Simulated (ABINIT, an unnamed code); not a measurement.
## MoP (P-6m2): phonons by linear response

Aim: the phonon dispersion of MoP (P-6m2), checked by a second program.

Program: ABINIT 10.8.3. Level of theory: DFT PBE, scalar-relativistic, plane waves, PseudoDojo norm-conserving pseudopotentials. Results are calculated unless marked as measured.

### Step 1. Set-up

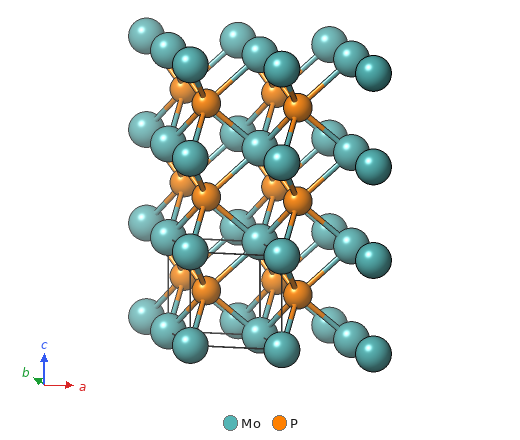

Start, viewed slightly off an axis; molybdenum teal, phosphorus orange. 2×2×3 cells are drawn. Bonds to atoms that aren't drawn are left out. Some periodic images of atoms are drawn too.

As a file:

```cif
data_structure
_symmetry_space_group_name_H-M 'P-6m2'
_symmetry_Int_Tables_number 187
_cell_length_a 3.2230
_cell_length_b 3.2230
_cell_length_c 3.1910
_cell_angle_alpha 90.000
_cell_angle_beta 90.000
_cell_angle_gamma 120.000
_cell_volume 28.71
loop_
_atom_site_label
_atom_site_type_symbol
_atom_site_symmetry_multiplicity
_atom_site_Wyckoff_symbol
_atom_site_fract_x
_atom_site_fract_y
_atom_site_fract_z
_atom_site_occupancy
Mo1 Mo 1 a 0.00000 0.00000 0.00000 1
P1 P 1 d 0.33333 0.66667 0.50000 1
```

### Step 2. A first look

A first run with smearing and empty bands tells whether the crystal has a gap, which decides between fixed occupations and smearing later on.

Input file probe.abi:

```
# ground state
tolvrs 1.0d-08
prtden 1
prtwf 1

# basis, mesh and filling
ecut 36.0
ngkpt 6 6 6
nshiftk 1
shiftk 0.0 0.0 0.0
istwfk *1
occopt 7
tsmear 0.005
nband 16
nstep 100
diemac 9.0
prtebands 0
prtgsr 0

# cell and atoms
acell 6.0905873 6.0905873 6.030116064
rprim 
    1.0 0.0 0.0
    -0.5 0.8660254038 0.0
    0.0 0.0 1.0
ntypat 2
znucl 42 15
natom 2
typat 1 2
xred 
    0.0 0.0 0.0
    1/3 2/3 0.5
pp_dirpath "./pseudo"
pseudos "Mo.upf, P.upf"
```

Launch:

```console
> OMP_NUM_THREADS=1 mpirun -n 16 abinit probe.abi > probe.log
```

Numbers of over 12 decimals in the logs are rounded to 6 here.

probe.abo, the main output file:

```text
[banners, grids, parts of the stress and lines that vanish by symmetry left out]
- input  file    -> probe.abi
- output file    -> probe.abo
- root for input  files -> probei
[...]
Symmetries : space group P-6 m 2 (#187); Bravais hP (primitive hexag.)
[...]
mpw =        2027          nfft =       46656          nkpt =          28
[...]
== DATASET  1 ==================================================================
[...]
-    --> not optimal distribution: autoparal keyword recommended in input file <--
[...]
cutoff_energies: {ecut:  36.0, pawecutdg:  -1.0, }
[...]
ETOT  1  -77.130457236571    -7.713E+01 1.390E-01 4.862E+02
 ETOT  2  -77.026762096047     1.037E-01 1.359E-02 1.183E+03
 ETOT  3  -77.252822666008    -2.261E-01 5.992E-03 5.663E-01
 ETOT  4  -77.252964120022    -1.415E-04 4.461E-03 1.917E-02
 ETOT  5  -77.252967716287    -3.596E-06 1.870E-03 9.759E-04
 ETOT  6  -77.252967922267    -2.060E-07 1.292E-03 1.396E-05
 ETOT  7  -77.252967924513    -2.247E-09 4.525E-04 2.930E-07
 ETOT  8  -77.252967924559    -4.525E-11 9.664E-04 9.155E-09
 At SCF step    8       vres2   =  9.16E-09 < tolvrs=  1.00E-08 =>converged.
[...]
sigma(1 1)= -1.01498834E-04  sigma(3 2)=  0.00000000E+00
  sigma(2 2)= -1.01498835E-04  sigma(3 1)=  0.00000000E+00
  sigma(3 3)= -7.77524900E-05  sigma(2 1)=  0.00000000E+00
[...]
convergence: {deltae: -4.525E-11, res2:  9.155E-09, residm:  9.664E-04, diffor: null, }
etotal    :  -7.72529679E+01
[...]
sigma(1 1)= -1.01498834E-04  sigma(3 2)=  0.00000000E+00
  sigma(2 2)= -1.01498835E-04  sigma(3 1)=  0.00000000E+00
  sigma(3 3)= -7.77524900E-05  sigma(2 1)=  0.00000000E+00
[...]
- sigma(1 1)= -2.98619880E+00  sigma(3 2)=  0.00000000E+00
- sigma(2 2)= -2.98619882E+00  sigma(3 1)=  0.00000000E+00
- sigma(3 3)= -2.28755723E+00  sigma(2 1)=  0.00000000E+00
[...]
fcart      0.0000000000E+00  0.0000000000E+00 -0.0000000000E+00
           strten     -1.0149883430E-04 -1.0149883474E-04 -7.7752489997E-05
================================================================================

[key lines of the parts left out:]
pressure_GPa:   2.7533E+00
```

Run time: 3.7 s. Hardware: 16 MPI ranks of Arm Neoverse V2, shared host; 57 s of CPU time.

Read from the output:

```
volume per atom   : 14.35 Å³
pressure          : 2.753 GPa
gap on the k-mesh : 0 eV
```

No gap opens on this mesh, so smearing is kept; the printed pressure holds the stress of the finite basis too.

### Step 3. Relaxation

The harmonic expansion needs vanishing forces, and a free crystal bears no stress, so cell and atoms are brought to rest. Stress is more sensitive to the basis than forces are: the last 3 Ha under the cutoff are smoothed with ecutsm, and the cutoff is raised above that of the later runs.

Input file relax.abi:

```
# relaxation
ionmov 2
optcell 2
dilatmx 1.08
ntime 40
tolmxf 1.0d-05
tolvrs 1.0d-14
prtwf 0
prtden 0
chksymtnons 0

# basis, mesh and filling
ecut 44.0
ecutsm 3.0
ngkpt 9 9 8
nshiftk 1
shiftk 0.0 0.0 0.0
istwfk *1
occopt 7
tsmear 0.01
nband 16
nstep 100
diemac 1000000.0
prtebands 0
prtgsr 0

# cell and atoms
acell 6.0905873 6.0905873 6.030116064
rprim 
    1.0 0.0 0.0
    -0.5 0.8660254038 0.0
    0.0 0.0 1.0
ntypat 2
znucl 42 15
natom 2
typat 1 2
xred 
    0.0 0.0 0.0
    1/3 2/3 0.5
pp_dirpath "./pseudo"
pseudos "Mo.upf, P.upf"
```

Launch:

```console
> OMP_NUM_THREADS=1 mpirun -n 16 abinit relax.abi > relax.log
```

relax.abo, the main output file:

```text
[banners, grids, parts of the stress and lines that vanish by symmetry left out]
- input  file    -> relax.abi
- output file    -> relax.abo
- root for input  files -> relaxi
[...]
Symmetries : space group P-6 m 2 (#187); Bravais hP (primitive hexag.)
[...]
mpw =        3426          nfft =       64000          nkpt =          60
[...]
== DATASET  1 ==================================================================
[...]
cutoff_energies: {ecut:  44.0, pawecutdg:  -1.0, }
[...]
ETOT  1  -77.132701978030    -7.713E+01 9.953E-02 6.524E+02
 ETOT  2  -77.084276505841     4.843E-02 1.734E-02 1.219E+03
 ETOT  3  -77.253782933092    -1.695E-01 1.282E-02 9.430E-01
 ETOT  4  -77.253943469143    -1.605E-04 5.434E-03 1.279E-02
 ETOT  5  -77.253945243186    -1.774E-06 3.985E-03 3.417E-04
[...]
At SCF step   12       vres2   =  2.60E-17 < tolvrs=  1.00E-14 =>converged.
[...]
sigma(1 1)= -1.08026571E-04  sigma(3 2)=  0.00000000E+00
  sigma(2 2)= -1.08026572E-04  sigma(3 1)=  0.00000000E+00
  sigma(3 3)= -8.92272301E-05  sigma(2 1)=  0.00000000E+00
[...]
convergence: {deltae:  1.023E-12, res2:  2.603E-17, residm:  2.937E-04, diffor: null, }
etotal    :  -7.72539453E+01
[...]
ETOT  1  -77.250669588760    -7.725E+01 1.966E-04 2.590E+01
[...]
At SCF step   11       vres2   =  6.45E-17 < tolvrs=  1.00E-14 =>converged.
[...]
sigma(1 1)= -4.12792245E-05  sigma(3 2)=  0.00000000E+00
  sigma(2 2)= -4.12792249E-05  sigma(3 1)=  0.00000000E+00
  sigma(3 3)= -9.81065493E-06  sigma(2 1)=  0.00000000E+00
[...]
convergence: {deltae:  1.705E-13, res2:  6.447E-17, residm:  1.223E-05, diffor: null, }
etotal    :  -7.72540646E+01
[...]
ETOT  1  -77.253284771445    -7.725E+01 1.209E-05 6.114E+00
[...]
At SCF step   10       vres2   =  2.18E-16 < tolvrs=  1.00E-14 =>converged.
[...]
sigma(1 1)= -8.38749640E-06  sigma(3 2)=  0.00000000E+00
  sigma(2 2)= -8.38749683E-06  sigma(3 1)=  0.00000000E+00
  sigma(3 3)=  1.82680657E-05  sigma(2 1)=  0.00000000E+00
[...]
convergence: {deltae: -6.963E-13, res2:  2.180E-16, residm:  5.048E-06, diffor: null, }
etotal    :  -7.72540827E+01
[...]
ETOT  1  -77.254065022669    -7.725E+01 1.598E-02 1.661E-01
[...]
At SCF step    9       vres2   =  8.18E-16 < tolvrs=  1.00E-14 =>converged.
[...]
sigma(1 1)= -2.12604949E-06  sigma(3 2)=  0.00000000E+00
  sigma(2 2)= -2.12604992E-06  sigma(3 1)=  0.00000000E+00
  sigma(3 3)=  1.54506501E-05  sigma(2 1)=  0.00000000E+00
[...]
convergence: {deltae: -9.948E-14, res2:  8.175E-16, residm:  5.066E-05, diffor: null, }
etotal    :  -7.72540857E+01
[...]
ETOT  1  -77.254078840809    -7.725E+01 7.679E-05 7.336E-02
[...]
At SCF step    9       vres2   =  6.04E-16 < tolvrs=  1.00E-14 =>converged.
[...]
sigma(1 1)=  1.57128852E-06  sigma(3 2)=  0.00000000E+00
  sigma(2 2)=  1.57128810E-06  sigma(3 1)=  0.00000000E+00
  sigma(3 3)=  3.50143049E-06  sigma(2 1)=  0.00000000E+00
[...]
convergence: {deltae: -1.307E-12, res2:  6.039E-16, residm:  5.677E-07, diffor: null, }
etotal    :  -7.72540878E+01
[...]
ETOT  1  -77.254086012804    -7.725E+01 2.217E-06 1.334E-02
[...]
At SCF step    9       vres2   =  1.23E-16 < tolvrs=  1.00E-14 =>converged.
[...]
sigma(1 1)=  4.23262990E-07  sigma(3 2)=  0.00000000E+00
  sigma(2 2)=  4.23262565E-07  sigma(3 1)=  0.00000000E+00
  sigma(3 3)=  4.63577225E-07  sigma(2 1)=  0.00000000E+00
[...]
convergence: {deltae: -8.242E-13, res2:  1.231E-16, residm:  2.536E-07, diffor: null, }
etotal    :  -7.72540878E+01
[...]
ETOT  1  -77.254087704450    -7.725E+01 3.741E-07 1.035E-03
[...]
ETOT  7  -77.254087841574     8.527E-13 3.430E-07 1.844E-13
 ETOT  8  -77.254087841573     8.527E-14 3.170E-07 2.510E-15
 At SCF step    8       vres2   =  2.51E-15 < tolvrs=  1.00E-14 =>converged.
[...]
sigma(1 1)=  1.94515529E-08  sigma(3 2)=  0.00000000E+00
  sigma(2 2)=  1.94511279E-08  sigma(3 1)=  0.00000000E+00
  sigma(3 3)= -3.07290315E-09  sigma(2 1)=  0.00000000E+00
[...]
convergence: {deltae:  8.527E-14, res2:  2.510E-15, residm:  3.170E-07, diffor: null, }
etotal    :  -7.72540878E+01
[...]
At Broyd/MD step   7, gradients are converged :
[...]
sigma(1 1)=  1.94515529E-08  sigma(3 2)=  0.00000000E+00
  sigma(2 2)=  1.94511279E-08  sigma(3 1)=  0.00000000E+00
  sigma(3 3)= -3.07290315E-09  sigma(2 1)=  0.00000000E+00
[...]
- sigma(1 1)=  5.72284444E-04  sigma(3 2)=  0.00000000E+00
- sigma(2 2)=  5.72271942E-04  sigma(3 1)=  0.00000000E+00
- sigma(3 3)= -9.04079320E-05  sigma(2 1)=  0.00000000E+00
[...]
fcart      3.5146481012E-28  2.0291830273E-28 -0.0000000000E+00
           strten      1.9451552901E-08  1.9451127944E-08 -3.0729031490E-09
================================================================================

[key lines of the parts left out:]
pressure_GPa:  -3.5138E-04
Total energy (etotal) [Ha]= -7.72540878415734E+01
```

The job ended after 45 s (16 MPI ranks; 12 min of CPU time).

Step by step:

| step | energy less that of the first step (eV) | largest force (eV/Å) | volume (Å³) |
| --- | --- | --- | --- |
| 1 | 0.0000 | 0.0000 | 28.71 |
| 2 | -0.0032 | 0.0000 | 28.97 |
| 3 | -0.0037 | 0.0000 | 29.10 |
| 4 | -0.0038 | 0.0000 | 29.11 |
| 5 | -0.0039 | 0.0000 | 29.12 |
| 6 | -0.0039 | 0.0000 | 29.11 |
| 7 | -0.0039 | 0.0000 | 29.11 |

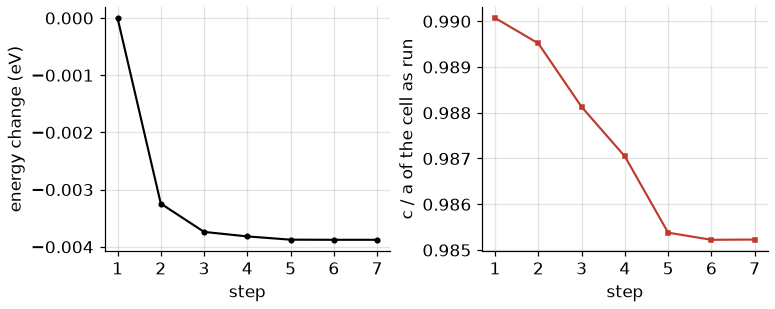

Energy and cell shape along the relaxation.

| conventional cell, symmetrised | before | after | change |
| --- | --- | --- | --- |
| a (Å) | 3.223 | 3.243 | +0.6 % |
| b (Å) | 3.223 | 3.243 | +0.6 % |
| c (Å) | 3.191 | 3.195 | +0.1 % |
| volume (Å³/atom) | 14.35 | 14.55 | +1.4 % |

Final coordinates:

```
Mo P
1.0
     3.24331    0.00000    0.00000
    -1.62165    2.80879    0.00000
     0.00000    0.00000    3.19540
Mo P
1 1
Direct
  0.00000 0.00000 0.00000
  0.33333 0.66667 0.50000
```

Numbers from this step:

```yaml
volume_per_atom: 14.55 Å³
pressure: -3.51e-4 GPa
```

The volume changes by +1.4 % in this run and stands +1.4 % from the first cell.

### Step 4. Ground state

First-order wavefunctions inherit every error of the ground state, hence the very tight tolvrs. Smearing stays on, as the first look found no gap above 0.3 eV.

Input file gs.abi:

```
# ground state
tolvrs 1.0d-16
prtden 1
prtwf 1

# basis, mesh and filling
ecut 36.0
ngkpt 10 10 8
nshiftk 1
shiftk 0.0 0.0 0.0
istwfk *1
occopt 7
tsmear 0.01
nband 16
nstep 100
diemac 1000000.0
prtebands 0
prtgsr 0

# cell and atoms
acell 6.128966874 6.128966874 6.038432624
rprim 
    1.0 0.0 0.0
    -0.5 0.8660254038 0.0
    0.0 0.0 1.0
ntypat 2
znucl 42 15
natom 2
typat 1 2
xred 
    0.0 0.0 0.0
    1/3 2/3 0.5
pp_dirpath "./pseudo"
pseudos "Mo.upf, P.upf"
```

Launch:

```console
> OMP_NUM_THREADS=1 mpirun -n 16 abinit gs.abi > gs.log
```

gs.abo, the main output file:

```text
[banners, grids, parts of the stress and lines that vanish by symmetry left out]
- input  file    -> gs.abi
- output file    -> gs.abo
- root for input  files -> gsi
[...]
Symmetries : space group P-6 m 2 (#187); Bravais hP (primitive hexag.)
[...]
mpw =        2063          nfft =       46656          nkpt =          70
[...]
== DATASET  1 ==================================================================
[...]
cutoff_energies: {ecut:  36.0, pawecutdg:  -1.0, }
[...]
ETOT  1  -77.131277651659    -7.713E+01 1.206E-01 4.883E+02
 ETOT  2  -77.072493078837     5.878E-02 3.177E-02 9.389E+02
 ETOT  3  -77.253906580096    -1.814E-01 1.523E-02 6.926E-01
 ETOT  4  -77.254084158281    -1.776E-04 3.372E-03 7.643E-03
 ETOT  5  -77.254085605457    -1.447E-06 2.199E-03 2.108E-04
[...]
ETOT 11  -77.254085653144     3.979E-13 2.478E-04 2.319E-14
 ETOT 12  -77.254085653145    -9.095E-13 2.722E-04 1.315E-17
 At SCF step   12       vres2   =  1.31E-17 < tolvrs=  1.00E-16 =>converged.
[...]
sigma(1 1)=  1.26361474E-05  sigma(3 2)=  0.00000000E+00
  sigma(2 2)=  1.26361470E-05  sigma(3 1)=  0.00000000E+00
  sigma(3 3)=  1.60976754E-05  sigma(2 1)=  0.00000000E+00
[...]
convergence: {deltae: -9.095E-13, res2:  1.315E-17, residm:  2.722E-04, diffor: null, }
etotal    :  -7.72540857E+01
[...]
sigma(1 1)=  1.26361474E-05  sigma(3 2)=  0.00000000E+00
  sigma(2 2)=  1.26361470E-05  sigma(3 1)=  0.00000000E+00
  sigma(3 3)=  1.60976754E-05  sigma(2 1)=  0.00000000E+00
[...]
- sigma(1 1)=  3.71768293E-01  sigma(3 2)=  0.00000000E+00
- sigma(2 2)=  3.71768280E-01  sigma(3 1)=  0.00000000E+00
- sigma(3 3)=  4.73609961E-01  sigma(2 1)=  0.00000000E+00
[...]
fcart      7.0292962021E-28  4.0583660544E-28 -0.0000000000E+00
           strten      1.2636147434E-05  1.2636147009E-05  1.6097675386E-05
================================================================================

[key lines of the parts left out:]
pressure_GPa:  -4.0572E-01
```

Elapsed: 7.7 s, on 16 MPI ranks; 2 min of CPU time.

Read from the output:

| Property | Result |
| --- | --- |
| pressure | -0.4057 GPa |

The cell stands at -0.41 GPa: the relaxation ran with a smoothed and higher cutoff and on another k mesh.

(Part 1 of 4 ends here.)

[Host names and launcher messages were left out of these logs when they were recorded.]

[Logs are printed without paths, hosts, clocks, repeated set-up lines and the standing remarks that a program may print on its own settings, such as how far it seeks lower states.]

[Hosts, paths, dates, database ids (printed as entryN), source tags and the programs' standing remarks are cut or masked in the printed files.]
